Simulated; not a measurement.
**Single-point calculation of GaP**

- system: GaP (F-43m, 6 atoms in the cell)
- method: DFT r2SCAN, scalar-relativistic, plane waves, PAW, no spin polarisation

The structure derives from an entry of the Crystallography Open Database. It belongs to a series of runs on one base structure; here: the relaxed cell repeated 3 times. Figures and captions count atoms from 1; the log counts them from 0 in places.

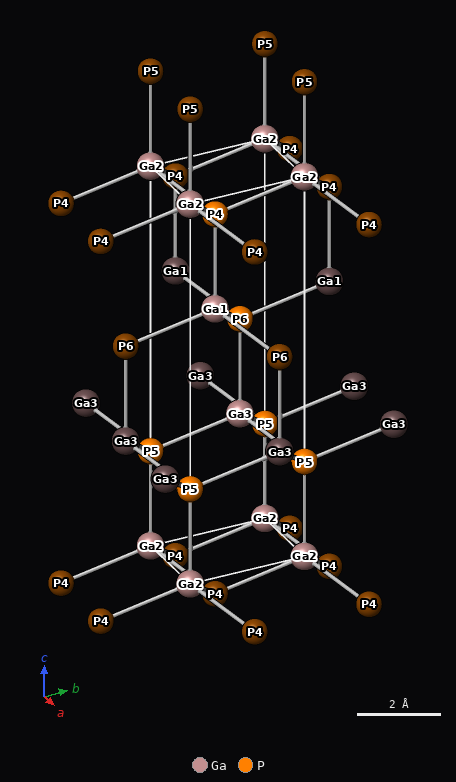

*The structure (ball-and-stick view of the reduced cell, seen slightly off an axis; neighbours outside the cell are drawn fainter; atoms are numbered from 1 in the order of the input). An atom can appear more than once, as a periodic image.*

Near neighbours in the periodic cell (some may lie outside the picture): Ga has 4 P at 2.36 Å; P has 4 Ga at 2.36 Å.

Input
```yaml
crystal:
  lattice:
    - [2.72525, -2.72525, 0.0]
    - [2.72525, 0.0, -2.72525]
    - [5.4505, 5.4505, 5.4505]
  atoms:
    - { symbol: Ga, position: [0.6666666667, 0.6666666667, 0.3333333333] }
    - { symbol: Ga, position: [0.0, 0.0, 0.0] }
    - { symbol: Ga, position: [0.3333333333, 0.3333333333, 0.6666666667] }
    - { symbol: P, position: [0.6666666667, 0.6666666667, 0.0833333333] }
    - { symbol: P, position: [1.0, 1.0, 0.75] }
    - { symbol: P, position: [0.3333333333, 0.3333333333, 0.4166666667] }
basis:
  ecutwfc: 500
kpoints:
  mp_grid: { grid: [8, 8, 3] }
hamiltonian:
  xc: r2scan
scf:
  occupations: { method: gaussian, width: 0.05 }
output:
  forces: true
  stress: true
  eigenvalues: true
```

Run on 2 threads of Arm Neoverse V2, 24 GiB of memory available, shared host.

Command:
```bash
dft run input.yaml --threads 2 --pin off --max-ram 5120MiB --backend cpu --events-out ev --progress --plain --runs-dir out
```

Log
```
Engine: dft, aarch64-unknown-linux-gnu
Pseudopotentials: kind: paw
Pseudopotential: Ga, paw, valence charge 13, recommended cutoff 500 eV (meta_gga), Ga.paw
Pseudopotential: P, paw, valence charge 5, recommended cutoff 500 eV (meta_gga), P.paw
Functional definition: r2SCAN
  parameter k0 = 0.174
  parameter k1 = 0.065
  parameter a1 = 4.9479
  exchange = r2scan_x(k0 = k0, k1 = k1, a1 = a1)
  correlation = r2scan_c
Crystal: 6 atoms, lattice volume = 121.442 Å³
Basis set: ecut = 500 eV, 3017 PW (Γ), exchange–correlation on 120×120×288 points (64 copies of the dense FFT grid, shifted against one another)
Bands: 33, of which v1, the nominal top of the filled ones, is band 27 counted from 1 (26 counted from 0)
Symmetry: 18 space group operations
Space group: F-43m (ITA 216), of the structure as read, at distance tolerance 5.0e-5 Å
k-points: 25 of 192 (time reversal used)
Non-local potential: Ga, projectors of the file, l = 0: 2, l = 1: 2, l = 2: 3, l = 3: 1
Non-local potential: P, projectors of the file, l = 0: 2, l = 1: 2, l = 2: 2
PAW form: soft (Blöchl's): semilocal exchange-correlation on the pseudo side does not see the compensation charge
PAW frozen core: Ga, regenerated for the run's functional (the file was generated under x = pbe(κ = 0.804, μ = 0.2195149727645171), c = pbe(β = 0.06672455060314922))
PAW frozen core: P, regenerated for the run's functional (the file was generated under x = pbe(κ = 0.804, μ = 0.2195149727645171), c = pbe(β = 0.06672455060314922))
PAW one-centre angular grid: Ga, 590 points (default); XC on 160 Gauss nodes
PAW one-centre angular grid: P, 302 points (default); XC on 160 Gauss nodes
Initial density: superposition of atomic densities (neutral atoms: chi_scale 0, normalization atom), corrected by the library's trained network
Initial wavefunctions: pseudopotential atomic-orbital guess
Functional: x = r2scan, c = r2scan; τ floored in thin density (d = 2e-4 eV/Å³)
SCF iter   1: F=—  HF=-13651.426707 eV  |F-HF|=—  |Δ(HF+E_count)|=         —  Δρ=8.70e-3  dr2=5.69e-2  dr2_τ=2.19e-2  ethr=1.77e-3  ⟨swp⟩=7.1  Hψ=3714  notcnv=0
preconditioner: auto → Resta (q_TF=auto, 2.384 Å⁻¹)  ε∞=3.8  [insulator: Δε(μ)=1.845 eV  Ē_g=14.738 eV  σ=0.050 eV  W_gap=1.00  n_scr=36 (ndim 8)  ℏωp=24.8 eV  f_vac=0.013  D(μ)=0.00/eV (n_scr^D=0)  ε∞_Penn≈3.8]
SCF iter   2: F=—  HF=-13651.452829 eV  |F-HF|=—  |Δ(HF+E_count)|=   2.61e-2  Δρ=2.00e-3  dr2=3.36e-3  dr2_τ=2.83e-4  ethr=1.05e-4  ⟨swp⟩=2.8  Hψ=1853  notcnv=0  defer=41
SCF iter   3: F=—  HF=-13651.451049 eV  |F-HF|=—  |Δ(HF+E_count)|=   1.78e-3  Δρ=1.90e-3  dr2=1.95e-3  dr2_τ=3.17e-5  ethr=6.21e-6  ⟨swp⟩=2.0  Hψ=1459  notcnv=0  defer=16
automatic band count: iteration 3 solves 32 bands in place of 33: the levels show a gap, and the empty bands left out lie too high to hold charge; the band table lists the bands solved (type scf.n_extra_bands for more)
SCF iter   4: F=—  HF=-13651.451293 eV  |F-HF|=—  |Δ(HF+E_count)|=   2.44e-4  Δρ=2.78e-4  dr2=6.54e-5  dr2_τ=2.59e-6  ethr=3.61e-6  ⟨swp⟩=1.6  Hψ=887  notcnv=0  defer=16
SCF iter   5: F=—  HF=-13651.451309 eV  |F-HF|=—  |Δ(HF+E_count)|=   1.59e-5  Δρ=5.50e-5  dr2=3.99e-6  dr2_τ=3.30e-7  ethr=1.21e-7  ⟨swp⟩=2.0  Hψ=1045  notcnv=0  defer=16
SCF iter   6: F=—  HF=-13651.451312 eV  |F-HF|=—  |Δ(HF+E_count)|=   2.88e-6  Δρ=7.45e-6  dr2=1.09e-7  dr2_τ=5.27e-9  ethr=7.39e-9  ⟨swp⟩=3.0  Hψ=1578  notcnv=0  defer=16
SCF iter   7: F=-13651.451312 eV  HF=-13651.451312 eV  |F-HF|=2.42e-9  |Δ(HF+E_count)|=   2.03e-8  Δρ=2.02e-6  dr2=4.82e-9  dr2_τ=5.96e-11  ethr=1.85e-10  ⟨swp⟩=9.4  Hψ=3768  notcnv=0
SCF 1 converged in 7 iterations: F = -13651.451312 eV  dr2 = 4.82e-9
  greatest PAW one-centre occupation: 0.993 electrons in one spin orbital (limit 2), on the Ga atom at site 2 (counted from 0), in its partial waves of l = 2
```

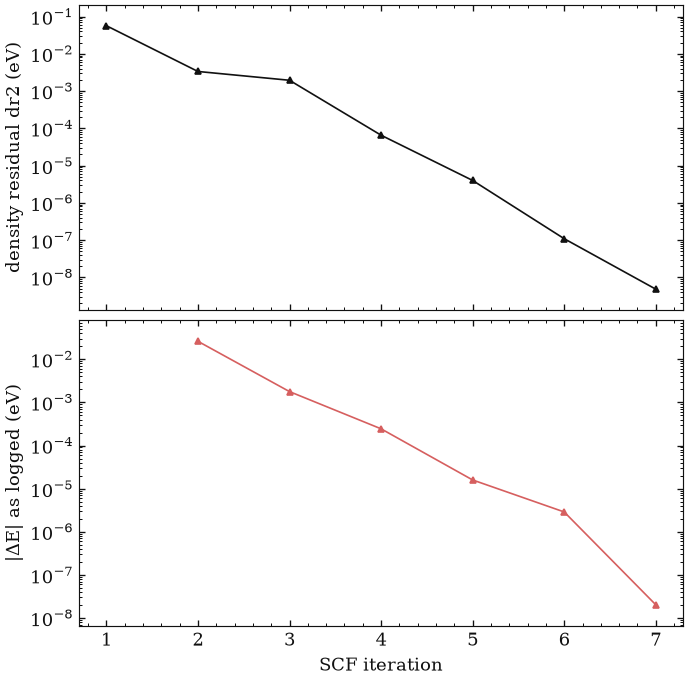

*Convergence of the self-consistent field: density residual dr2 and size of the energy change against the SCF iteration.*

The residual falls at every step.

```
SCF converged after 7 iterations
Free energy (F): -13651.451312 eV
Harris-Foulkes:  -13651.451312 eV  (|F-HF|=2.42e-9)
Internal energy: -13651.451312 eV  (E = F + TS)
E sigma→0 (E₀):  -13651.451312 eV
Fermi energy:    7.853523 eV
--- Per-component energies (eV) ---
  E_band       = -202.894208
  E_kinetic    = 556.430321
  E_local      = -6608.070665  (includes V_loc(G=0)·N_el)
  E_nonlocal   = 1381.339535
  E_hartree    = 3061.440550
  E_xc         = -362.970395
  E_vxc        = -374.505016  (∫ρ·V_xc dr)
  E_paw        = -7739.453964  (= ΣΔE_a)
  E_vpaw       = -1299.012817  (= ΣTr[D̂ρ^β])
  E_aug_tail   = -0.000125  (compensation charges beyond the density's cutoff)
  E_vtau       = 18.048038  (kinetic-family band-sum trace: ∫τ·v_τ [+ j·A + Jᵃ·Aᵃ] dr)
  E_ewald      = -3937.934832
  E_core_change = -2.231736  (= ΣΔE_core)
  E_smearing   = -0.000000  (= −TS)
  E_closure    = -0.000000  (closes the sum)
  Σ components = -13651.451312   (vs F -13651.451312, Δ=0.00e0)
--- Forces (eV/Å), atoms counted from 1 ---
  atom   1  Ga    -0.00006299    -0.00006299    -0.00006299
  atom   2  Ga    -0.00006299    -0.00006299    -0.00006299
  atom   3  Ga    -0.00006299    -0.00006299    -0.00006299
  atom   4  P      0.00006471     0.00006471     0.00006471
  atom   5  P      0.00006471     0.00006471     0.00006471
  atom   6  P      0.00006471     0.00006471     0.00006471
  max |Σ_I F_I| component: 5.15e-6 eV/Å
--- Stress (GPa, compression-positive) ---
        0.042001      -0.008065      -0.008065
       -0.008065       0.042001      -0.008065
       -0.008065      -0.008065       0.042001
  P = ⅓ Tr σ = 0.0420 GPa (0.420 kbar)
--- Band table (eV; the first three rows and the last of 25) ---
  k-point 0: bands = ["-8.1625", "-8.1625", "-8.0890", "-8.0889", "-8.0889", "-8.0666", "-8.0666", "-8.0666", "-8.0666", "-7.9765", "-7.9765", "-7.9728", "-7.9728", "-7.9728", "-7.9728", "-6.1266", "-4.7590", "-4.7590", "1.5390", "1.5390", "5.9507", "5.9507", "5.9507", "5.9507", "6.8991", "6.8991", "6.8992", "9.1760", "9.1760", "9.2645", "11.0725", "11.0725"]
  k-point 1: bands = ["-8.1804", "-8.1324", "-8.1023", "-8.0849", "-8.0849", "-8.0755", "-8.0755", "-8.0621", "-8.0621", "-7.9766", "-7.9766", "-7.9757", "-7.9757", "-7.9696", "-7.9696", "-5.9573", "-5.4730", "-4.0847", "0.2482", "3.4396", "5.5313", "5.7533", "5.7533", "6.3066", "6.3066", "6.7050", "6.7050", "8.9687", "9.5449", "9.7837", "11.3716", "11.3716"]
  k-point 2: bands = ["-8.1699", "-8.1672", "-8.1046", "-8.0844", "-8.0835", "-8.0628", "-8.0623", "-8.0617", "-8.0580", "-7.9823", "-7.9779", "-7.9774", "-7.9754", "-7.9713", "-7.9671", "-5.9363", "-4.5958", "-4.5918", "1.5653", "1.5753", "4.6603", "5.1830", "5.4122", "5.4886", "5.9917", "6.5514", "6.6817", "9.9199", "9.9791", "10.0924", "11.0768", "11.5766"]
  k-point 24: bands = ["-8.2017", "-8.1957", "-8.1907", "-8.0532", "-8.0498", "-8.0436", "-8.0426", "-8.0316", "-8.0281", "-7.9943", "-7.9890", "-7.9820", "-7.9693", "-7.9683", "-7.9647", "-3.5329", "-3.3123", "-3.1454", "0.2614", "0.3125", "0.4639", "2.9561", "3.0186", "3.4580", "4.1720", "4.3071", "4.9849", "10.2409", "10.3084", "11.1955", "12.1215", "12.1585"]
```

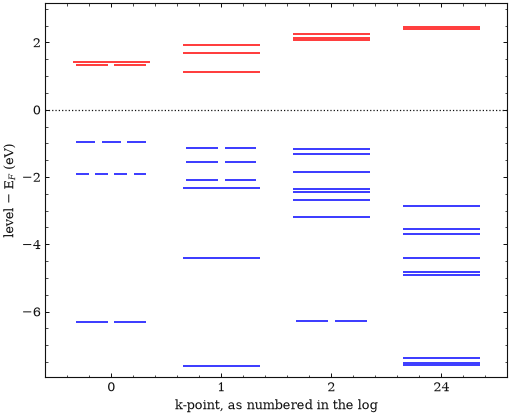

*Kohn–Sham levels near the Fermi level (dotted) at the few k-points that the log prints; levels within 0.02 eV of each other stand side by side.*

Among these points the highest filled and lowest empty levels are 2.07 eV apart; the gap on the full mesh, 1.91 eV, has an edge at a point that isn't printed.

Key numbers

- outcome: converged
- space group (tolerance 0.01 Å): F-43m (216)
- electrons treated: 54
- free energy: −13651.4513 eV
- Fermi energy: 7.854 eV
- gap on the k-point mesh: 1.91 eV
- pressure: 0.04 GPa
- largest force (length of the vector): under 0.001 eV/Å
- wall time: 13 s (CPU time 25 s)
- peak memory: 0.61 GiB
